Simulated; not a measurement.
## LiF (Fm-3m): Lu_Li, q = +2

How does the lattice of LiF (Fm-3m) respond to Lu_Li at charge +2, and which states lie at the filling edge? The model is a cell of 54 host atoms with 1 Li taken out and 1 Lu put in.

Main program and level: unnamed code; plane-wave PAW DFT, PBEsol; relaxation and single points of a defect supercell at fixed charge in a uniform background.

## (1) The starting structure

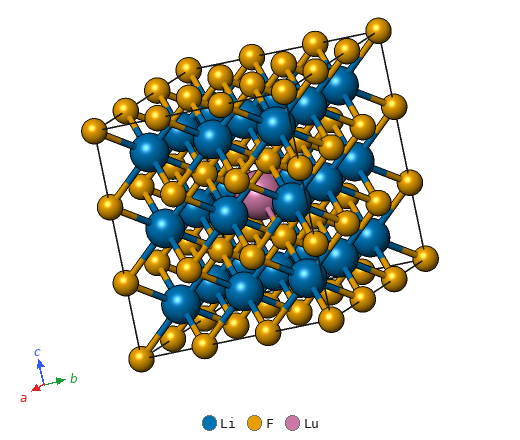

The starting structure, seen slightly off an axis (lithium blue, fluorine orange, lutetium pink). Bonds to atoms that aren't drawn are left out. Some periodic images of atoms are drawn too.

The cell holds 54 atoms: 26 Li, 27 F and 1 Lu. Its edges and angles: a = 8.499 Å, b = 8.499 Å, c = 8.499 Å, α = 60.0°, β = 60.0°, γ = 60.0°. It derives from LiF (space group Fm-3m). Nearest the centre at fractional (0.667, 0.667, 0.333): Lu51 at 0.00 Å, F28 at 2.00 Å, F34 at 2.00 Å, F32 at 2.00 Å, F44 at 2.00 Å, F46 at 2.00 Å, F50 at 2.00 Å, Li13 at 2.83 Å. The cell carries charge +2.

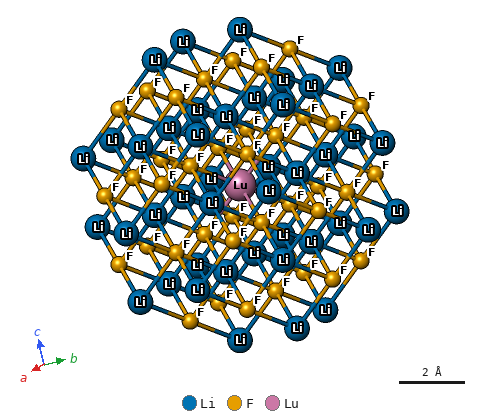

The atoms within 5 Å of the centre.

As a file:

```xyz
54
Lattice="0.0000 6.0099 6.0099 6.0099 0.0000 6.0099 6.0099 6.0099 0.0000" Properties=species:S:1:pos:R:3 pbc="T T T"
Li    0.0000    0.0000    0.0000
F     2.0033    2.0033    2.0033
Li    2.0033    2.0033    0.0000
F     4.0066    4.0066    2.0033
Li    4.0066    4.0066    0.0000
F     6.0099    6.0099    2.0033
Li    2.0033    0.0000    2.0033
F     4.0066    2.0033    4.0066
Li    4.0066    2.0033    2.0033
F     6.0099    4.0066    4.0066
Li    6.0099    4.0066    2.0033
F     8.0132    6.0099    4.0066
Li    4.0066    0.0000    4.0066
F     6.0099    2.0033    6.0099
Li    6.0099    2.0033    4.0066
F     8.0132    4.0066    6.0099
Li    8.0132    4.0066    4.0066
F    10.0165    6.0099    6.0099
Li    0.0000    2.0033    2.0033
F     2.0033    4.0066    4.0066
Li    2.0033    4.0066    2.0033
F     4.0066    6.0099    4.0066
Li    4.0066    6.0099    2.0033
F     6.0099    8.0132    4.0066
Li    2.0033    2.0033    4.0066
F     4.0066    4.0066    6.0099
Li    4.0066    4.0066    4.0066
F     6.0099    6.0099    6.0099
Li    6.0099    6.0099    4.0066
F     8.0132    8.0132    6.0099
Li    4.0066    2.0033    6.0099
F     6.0099    4.0066    8.0132
Li    6.0099    4.0066    6.0099
F     8.0132    6.0099    8.0132
Li    8.0132    6.0099    6.0099
F    10.0165    8.0132    8.0132
Li    0.0000    4.0066    4.0066
F     2.0033    6.0099    6.0099
Li    2.0033    6.0099    4.0066
F     4.0066    8.0132    6.0099
Li    4.0066    8.0132    4.0066
F     6.0099   10.0165    6.0099
Li    2.0033    4.0066    6.0099
F     4.0066    6.0099    8.0132
Li    4.0066    6.0099    6.0099
F     6.0099    8.0132    8.0132
Li    6.0099    8.0132    6.0099
F     8.0132   10.0165    8.0132
Li    4.0066    4.0066    8.0132
F     6.0099    6.0099   10.0165
Lu    6.0099    6.0099    8.0132
F     8.0132    8.0132   10.0165
Li    8.0132    8.0132    8.0132
F    10.0165   10.0165   10.0165
```

Known beforehand: the electronic dielectric constant, 2.09, and the static one, 9.46, from a response run on this crystal (DFPT, PBEsol) at that run's own cell.

The cell's shortest repeat is 8.5 Å.

## (2) Geometry, PBEsol

Random displacements of about 0.05 Å break the site symmetry at the start, so that the relaxation can reach a distorted minimum if there is one. Forces are taken at one point at (¼, ¼, ¼). The cell holds 2 electrons fewer than the neutral one, with a uniform background that keeps it neutral on the whole.

Input file qp2.relax/input.yaml:

```yaml
crystal:
  lattice:
    - [0.0, 2.00329385, 2.00329385]
    - [2.00329385, 0.0, 2.00329385]
    - [2.00329385, 2.00329385, 0.0]
  atoms:
    - { symbol: Li, position: [0.0, 0.0, 0.0] }
    - { symbol: F, position: [0.5, 0.5, 0.5] }
  supercell: [3, 3, 3]
  defects: [{ substitution: { at: 50, symbol: Lu } }]
total_charge: 2
basis:
  ecutwfc: 420
  xc_grid: 2
hamiltonian:
  xc: pbesol
  pseudopotentials: { kind: paw, paw: { folder: soft_1 }, xc_functional: pbe }
kpoints:
  mp_grid: { grid: [1, 1, 1], shift: [0.25, 0.25, 0.25] }
scf:
  occupations: { method: fixed }
  max_iter: 60
output:
  forces: true
  charged_corrections: { epsilon: 2.09, static_epsilon: 9.46 }
relax:
  f_tol: 0.02
  max_steps: 80
  random_displacement: { amplitude: 0.05, seed: 60 }
checkpoint:
  write: "../qp2.relax.run"
  compress: false
  write_wavefunctions: true
  write_every: 100000
```

Launch:

```sh
$ dft run input.yaml --threads 4 --pin off --max-ram 7536MiB --backend cpu --events-out ev --progress --plain --runs-dir out
```

Numbers of over 12 decimals in the logs are rounded to 6 here.

The program printed:

```text
[... repeated set-up lines and file paths are left out, and long positions are rounded to six places ...]
Engine: dft, aarch64-unknown-linux-gnu
Pseudopotentials: kind: paw
Pseudopotential: Li, paw, valence charge 3, recommended cutoff 420 eV (normal), soft_1/Li.paw
Pseudopotential: F, paw, valence charge 7, recommended cutoff 420 eV (normal), soft_1/F.paw
Pseudopotential: Lu, paw, valence charge 25, recommended cutoff 420 eV (normal), soft_1/Lu.paw
Functional definition: PBEsol
  exchange = pbesol_x
  correlation = pbesol_c
Crystal: 54 atoms, lattice volume = 434.138 Å³
Basis set: ecut = 420 eV, 8441 PW (Γ), exchange–correlation on 120×120×120 points (8 copies of the dense FFT grid, shifted against one another)
Bands: 199, of which v1, the nominal top of the filled ones, is band 145 counted from 1 (144 counted from 0)
Symmetry: 1 space group operations
k-points: 1
Non-local potential: Li, projectors of the file, l = 0: 3, l = 1: 2, l = 2: 1
Non-local potential: F, projectors of the file, l = 0: 2, l = 1: 2, l = 2: 1
Non-local potential: Lu, projectors of the file, l = 0: 3, l = 1: 2, l = 2: 2, l = 3: 3
PAW form: soft (Blöchl's): semilocal exchange-correlation on the pseudo side does not see the compensation charge
PAW frozen core: F, regenerated for the run's functional, and the local potential with it (the file was generated under x = pbe(κ = 0.804, μ = 0.219515), c = pbe(β = 0.066725))
PAW frozen core: Lu, regenerated for the run's functional, and the local potential with it (the file was generated under x = pbe(κ = 0.804, μ = 0.219515), c = pbe(β = 0.066725))
PAW one-centre angular grid: Li, 110 points (default); XC on 64 Gauss nodes
PAW one-centre angular grid: F, 110 points (default); XC on 64 Gauss nodes
PAW one-centre angular grid: Lu, 590 points (default); XC on 64 Gauss nodes
Initial density: superposition of atomic densities (chi_scale 0.1, normalization cell, long waves kept (reshape's long-wave potential 0.66 eV rms))
Initial wavefunctions: pseudopotential atomic-orbital guess
Functional: x = pbesol(κ = 0.804, μ = 0.123457), c = pbesol(β = 0.046)
SCF iter   1: F=—  HF=-41687.378616 eV  |F-HF|=—  |Δ(HF+E_count)|=         —  Δρ=3.00e-1  dr2=9.92e2  ethr=3.10e-3  ⟨swp⟩=3.0  Hψ=652  notcnv=0  defer=49
preconditioner: auto → Resta (q_TF=auto, 2.551 Å⁻¹)  ε∞=3.1  [insulator: Δε(μ)=0.045 eV  Ē_g=18.127 eV  n_scr=112 (ndim 8)  ℏωp=26.1 eV  f_vac=0.000  ε∞_Penn≈3.1]
SCF iter   2: F=—  HF=-41770.204980 eV  |F-HF|=—  |Δ(HF+E_count)|=    8.28e1  Δρ=7.72e-1  dr2=3.18e3  ethr=3.10e-3  ⟨swp⟩=6.0  Hψ=590  notcnv=0  defer=52  recentre
SCF iter   3: F=—  HF=-41631.706090 eV  |F-HF|=—  |Δ(HF+E_count)|=    1.38e2  Δρ=1.55e-1  dr2=9.26e1  ethr=3.10e-3  ⟨swp⟩=3.0  Hψ=479  notcnv=0  defer=51
SCF iter   4: F=—  HF=-41613.629374 eV  |F-HF|=—  |Δ(HF+E_count)|=    1.81e1  Δρ=1.12e-1  dr2=4.03e1  ethr=3.10e-3  ⟨swp⟩=3.0  Hψ=468  notcnv=0  defer=51
SCF iter   5: F=—  HF=-41600.263307 eV  |F-HF|=—  |Δ(HF+E_count)|=    1.34e1  Δρ=5.34e-2  dr2=9.16e0  ethr=3.10e-3  ⟨swp⟩=3.0  Hψ=447  notcnv=0  defer=50
SCF iter   6: F=—  HF=-41596.748195 eV  |F-HF|=—  |Δ(HF+E_count)|=    3.52e0  Δρ=6.48e-3  dr2=2.42e-1  ethr=3.10e-3  ⟨swp⟩=3.0  Hψ=359  notcnv=0  defer=51
SCF iter   7: F=—  HF=-41596.760516 eV  |F-HF|=—  |Δ(HF+E_count)|=   1.23e-2  Δρ=9.98e-3  dr2=3.13e-1  ethr=8.36e-5  ⟨swp⟩=4.0  Hψ=359  notcnv=0  defer=51
SCF iter   8: F=—  HF=-41596.690688 eV  |F-HF|=—  |Δ(HF+E_count)|=   6.98e-2  Δρ=4.64e-3  dr2=9.01e-2  ethr=8.36e-5  ⟨swp⟩=2.0  Hψ=355  notcnv=0  defer=51
SCF iter   9: F=—  HF=-41596.684358 eV  |F-HF|=—  |Δ(HF+E_count)|=   6.33e-3  Δρ=3.58e-3  dr2=5.61e-2  ethr=3.11e-5  ⟨swp⟩=2.0  Hψ=151  notcnv=0  defer=52
SCF iter  10: F=—  HF=-41596.665853 eV  |F-HF|=—  |Δ(HF+E_count)|=   1.85e-2  Δρ=8.71e-4  dr2=6.88e-3  ethr=1.93e-5  ⟨swp⟩=3.0  Hψ=299  notcnv=0  defer=52
SCF iter  11: F=—  HF=-41596.663589 eV  |F-HF|=—  |Δ(HF+E_count)|=   2.26e-3  Δρ=6.38e-4  dr2=3.23e-3  ethr=2.37e-6  ⟨swp⟩=2.0  Hψ=354  notcnv=0  defer=52
SCF iter  12: F=—  HF=-41596.662546 eV  |F-HF|=—  |Δ(HF+E_count)|=   1.04e-3  Δρ=4.73e-4  dr2=5.60e-4  ethr=1.12e-6  ⟨swp⟩=3.0  Hψ=298  notcnv=0  defer=52
SCF iter  13: F=—  HF=-41596.662331 eV  |F-HF|=—  |Δ(HF+E_count)|=   2.16e-4  Δρ=1.49e-4  dr2=5.67e-5  ethr=1.93e-7  ⟨swp⟩=2.0  Hψ=274  notcnv=0  defer=52
SCF iter  14: F=-41596.662306 eV  HF=-41596.662309 eV  |F-HF|=2.17e-6  |Δ(HF+E_count)|=   2.20e-5  Δρ=2.98e-5  dr2=2.60e-6  ethr=3.45e-9  ⟨swp⟩=3.0  Hψ=762  notcnv=0
SCF 1 converged in 14 iterations: F = -41596.662306 eV  dr2 = 2.60e-6
  greatest PAW one-centre occupation: 1.000 electrons in one spin orbital (limit 2), on the Li atom at site 32 (counted from 0), in its partial waves of l = 0
relax step   1: F+E_penalty+E_count = -41596.66230639 eV  Δ(F+E_penalty+E_count) = +0.000e0 eV  max|allowed force component| = 2.539e0 eV/Å  Δτ_max = 0.0000 Å  (14 SCF iters, dr2 threshold 1.00e-5 eV, accepted)
[... the SCF cycles and remarks between the steps are left out from here to the last step ...]
relax step   2: F+E_penalty+E_count = -41598.49058840 eV  Δ(F+E_penalty+E_count) = -1.828e0 eV  max|allowed force component| = 6.690e-1 eV/Å  Δτ_max = 0.1056 Å  (7 SCF iters, dr2 threshold 1.00e-4 eV, accepted)
relax step   3: F+E_penalty+E_count = -41599.00660823 eV  Δ(F+E_penalty+E_count) = -5.160e-1 eV  max|allowed force component| = 1.839e-1 eV/Å  Δτ_max = 0.0961 Å  (7 SCF iters, dr2 threshold 2.80e-5 eV, accepted)
relax step   4: F+E_penalty+E_count = -41599.05892644 eV  Δ(F+E_penalty+E_count) = -5.232e-2 eV  max|allowed force component| = 4.346e-2 eV/Å  Δτ_max = 0.0607 Å  (7 SCF iters, dr2 threshold 2.35e-6 eV, accepted)
SCF iter   1: F=—  HF=-41599.062235 eV  |F-HF|=—  |Δ(HF+E_count)|=         —  Δρ=1.65e-3  dr2=7.46e-3  ethr=1.29e-5  ⟨swp⟩=5.0  Hψ=349  notcnv=0  defer=51
SCF iter   2: F=—  HF=-41599.061033 eV  |F-HF|=—  |Δ(HF+E_count)|=   1.20e-3  Δρ=5.92e-4  dr2=1.04e-3  ethr=2.57e-6  ⟨swp⟩=2.0  Hψ=328  notcnv=0  defer=52
SCF iter   3: F=—  HF=-41599.061168 eV  |F-HF|=—  |Δ(HF+E_count)|=   1.35e-4  Δρ=2.56e-4  dr2=1.97e-4  ethr=3.58e-7  ⟨swp⟩=2.0  Hψ=297  notcnv=0  defer=50
SCF iter   4: F=—  HF=-41599.061229 eV  |F-HF|=—  |Δ(HF+E_count)|=   6.04e-5  Δρ=1.39e-4  dr2=4.74e-5  ethr=6.78e-8  ⟨swp⟩=2.0  Hψ=297  notcnv=0  defer=50
SCF iter   5: F=—  HF=-41599.061651 eV  |F-HF|=—  |Δ(HF+E_count)|=   4.23e-4  Δρ=2.37e-5  dr2=1.78e-6  ethr=1.64e-8  ⟨swp⟩=2.0  Hψ=294  notcnv=0  defer=50
SCF iter   6: F=—  HF=-41599.061652 eV  |F-HF|=—  |Δ(HF+E_count)|=   1.71e-7  Δρ=1.41e-5  dr2=6.54e-7  ethr=6.14e-10  ⟨swp⟩=3.0  Hψ=295  notcnv=0  defer=50
SCF iter   7: F=-41599.061652 eV  HF=-41599.061652 eV  |F-HF|=2.16e-8  |Δ(HF+E_count)|=   1.80e-7  Δρ=4.67e-6  dr2=5.16e-8  ethr=3.45e-11  ⟨swp⟩=3.0  Hψ=785  notcnv=0
SCF 5 converged in 7 iterations: F = -41599.061652 eV  dr2 = 5.16e-8
relax step   5: F+E_penalty+E_count = -41599.06165171 eV  Δ(F+E_penalty+E_count) = -2.725e-3 eV  max|allowed force component| = 4.216e-3 eV/Å  Δτ_max = 0.0116 Å  (7 SCF iters, accepted)
NSCF: frozen V_eff on 1 k-points
the band table was solved once a step of the walk had ended and its energy, with any forces and stress, was formed, with the checks that follow a solve (939 applications of the Hamiltonian). They found nothing against the state; [...]
SCF converged after 7 iterations
Free energy (F): -41599.061652 eV
Harris-Foulkes:  -41599.061652 eV  (|F-HF|=2.16e-8)
Internal energy: -41599.061652 eV  (E = F + TS)
E sigma→0 (E₀):  -41599.061652 eV
Fermi energy:    2.016666 eV
--- Per-component energies (eV) ---
  E_band       = -3037.186819
  E_kinetic    = 6216.945351
  E_local      = -25779.923361  (includes V_loc(G=0)·N_el)
  E_nonlocal   = 2544.796326
  E_hartree    = 9661.012687
  E_xc         = -2503.485579
  E_vxc        = -3219.654223  (∫ρ·V_xc dr)
  E_paw        = -13242.222345  (= ΣΔE_a)
  E_vpaw       = -2121.401097  (= ΣTr[D̂ρ^β])
  E_aug_tail   = 0.025659  (compensation charges beyond the density's cutoff)
  E_ewald      = -18498.548226
  E_core_change = 2.337836  (= ΣΔE_core)
  E_smearing   = -0.000000  (= −TS)
  E_closure    = 0.000000  (closes the sum)
  E_deformation_potential = 33.528853  (in the stress; not in F)
  Σ components = -41599.061652   (vs F -41599.061652, Δ=0.00e0)
--- Forces (eV/Å), atoms counted from 1 ---
  atom   1  Li    -0.00053181    -0.00027525    -0.00139284
  atom   2  F     -0.00184722    -0.00220675     0.00014460
  [... 25 atoms left out ...]
  atom  28  F      0.00078540     0.00056725    -0.00340513
  [... 3 atoms left out ...]
  atom  32  F      0.00131807    -0.00268478     0.00058751
  [... 1 atom left out ...]
  atom  34  F      0.00335066    -0.00018265     0.00004793
  atom  35  Li    -0.00064622    -0.00073742     0.00028327
  [... 8 atoms left out ...]
  atom  44  F     -0.00421666    -0.00005878     0.00038351
  [... 1 atom left out ...]
  atom  46  F     -0.00026498     0.00380391    -0.00055310
  atom  47  Li     0.00067450    -0.00044852     0.00020989
  [... 2 atoms left out ...]
  atom  50  F      0.00025102    -0.00067046     0.00357575
  atom  51  Lu    -0.00000781    -0.00131594    -0.00008486
  [... 1 atom left out ...]
  atom  53  Li    -0.00172528    -0.00089815     0.00022676
  [... 1 atom left out ...]
  max |Σ_I F_I| component: 4.89e-5 eV/Å
--- Charged-cell corrections in eV (Makov–Payne, q = +2.000 e, ε = 9.460) ---
  F (periodic)     = -41599.061652  (uncorrected; the corrections below are reported, never added to it)
  E_corr1          = +1.161237  (monopole, q²α_M/2εL)
  F Makov-Payne    = -41597.900414  (F + E_corr1; no measured alignment; for a localised charge, not one spread in a band: unchecked)
  no potential alignment in this run, which stands beside a crystal: run the host's input off dft write-host-input, and read the two finished runs by dft place-levels (neither reads a slab, a wire or a sheet, whose cell leaves a vacuum)
--- Band table (eV) ---
  k-point 0: bands = ["-49.9901", "-38.1608", "-38.1475", "-38.1457", [... 191 left out ...] "18.8302", "18.9480", "19.0438", "19.0442"]
--- Relaxed structure (5 steps of the walk, 5 accepted, 0 SCFs on fresh bases) ---
  F+E_penalty+E_count = -41599.06165171 eV   max|allowed force component| = 4.216e-3 eV/Å
  atoms:
    - { symbol: Li, position: [0.005681, 0.004619, -0.004478] }
    - { symbol: F, position: [0.167224, 0.166155, 0.166259] }
    [... 25 atoms left out ...]
    - { symbol: F, position: [0.493449, 0.492320, 0.508033] }
    [... 3 atoms left out ...]
    - { symbol: F, position: [0.493479, 0.840189, 0.160147] }
    [... 1 atom left out ...]
    - { symbol: F, position: [0.493130, 0.839944, 0.507811] }
    - { symbol: Li, position: [0.313670, 0.666138, 0.687584] }
    [... 8 atoms left out ...]
    - { symbol: F, position: [0.841251, 0.492376, 0.160231] }
    [... 1 atom left out ...]
    - { symbol: F, position: [0.841030, 0.492047, 0.507748] }
    - { symbol: Li, position: [0.667264, 0.312545, 0.687511] }
    [... 2 atoms left out ...]
    - { symbol: F, position: [0.841028, 0.839876, 0.159900] }
    - { symbol: Lu, position: [0.667168, 0.666159, 0.334042] }
    [... 1 atom left out ...]
    - { symbol: Li, position: [0.667185, 0.666187, 0.687690] }
    [... 1 atom left out ...]
```

The job ended after 28 s (4 threads of Arm Neoverse V1, shared host; peak memory 0.87 GiB; 1.7 min of CPU time).

The steps of the relaxation:

```
step  energy less that of the first step (eV)  largest force component (eV/Å)
   1                                   0.0000                          2.5388
   2                                  -1.8283                          0.6690
   3                                  -2.3443                          0.1839
   4                                  -2.3966                          0.0435
   5                                  -2.3993                          0.0042
```

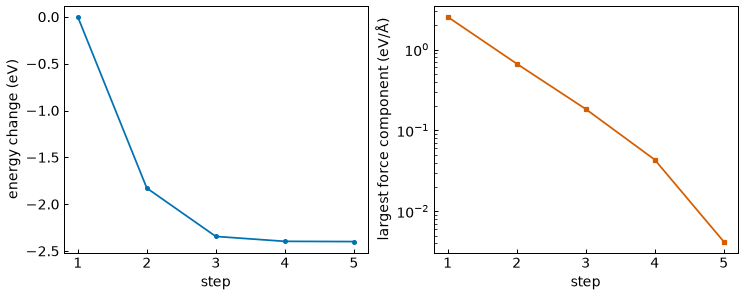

Energy and largest force along the relaxation.

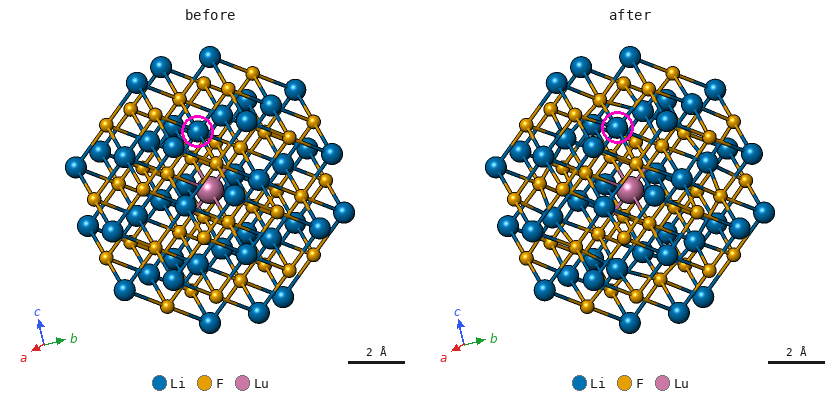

Before and after: the atoms that start within 5 Å of the centre. Li53, which moves most, is ringed if it is among them.

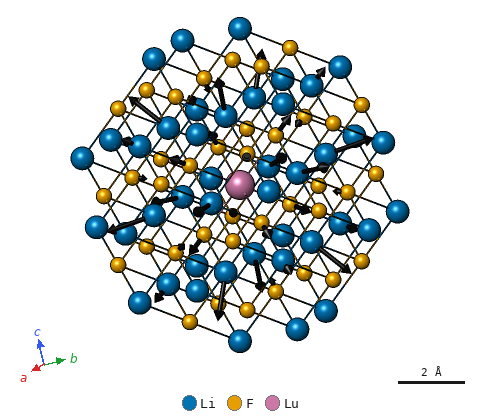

Displacements in the relaxation from the typed sites near the centre, exaggerated, the mean shift taken out; the longest in the cell stands for 0.17 Å.

The atoms that moved most (Å, from the sites as typed, ahead of the random displacement, the mean shift of all atoms taken out):

```
atom      dx      dy      dz  length
Li53   0.123   0.122   0.000   0.173
Li39   0.122   0.000   0.122   0.173
Li49  -0.123  -0.122   0.000   0.173
Li33   0.000  -0.122  -0.122   0.173
Li45  -0.122   0.000  -0.122   0.173
Li21   0.122  -0.122   0.000   0.172
Li15   0.000   0.122   0.122   0.172
 Li9  -0.121   0.122   0.000   0.172
```

The largest force component ends at 0.0042 eV/Å, within the tolerance of 0.02 eV/Å. The energy fell by 2.40 eV, counted from the randomly displaced start.

Neighbours of Lu51 at the end:

```
atom  distance (Å)
 F34         2.089
 F28         2.089
 F46         2.089
 F50         2.089
 F32         2.089
 F44         2.089
Li35         3.005
Li47         3.005
Li37         3.005
Li13         3.005
Li21         3.005
 Li9         3.005
Li15         3.006
Li33         3.006
Li39         3.006
Li45         3.006
```

(Continued in part 2 of 2.)

[Logs are printed without paths, hosts, clocks, repeated set-up lines and the standing remarks that a program may print on its own settings, such as how far it seeks lower states.]

[Hosts, paths, dates, database ids (printed as entryN), source tags and the programs' standing remarks are cut or masked in the printed files.]

[A defect's name tells the site on which it was built; relaxed atoms can leave that site.]

[For some hosts the program warned that the k-mesh of the response run may be too coarse for force constants and the static dielectric constant; such warnings are not shown here.]
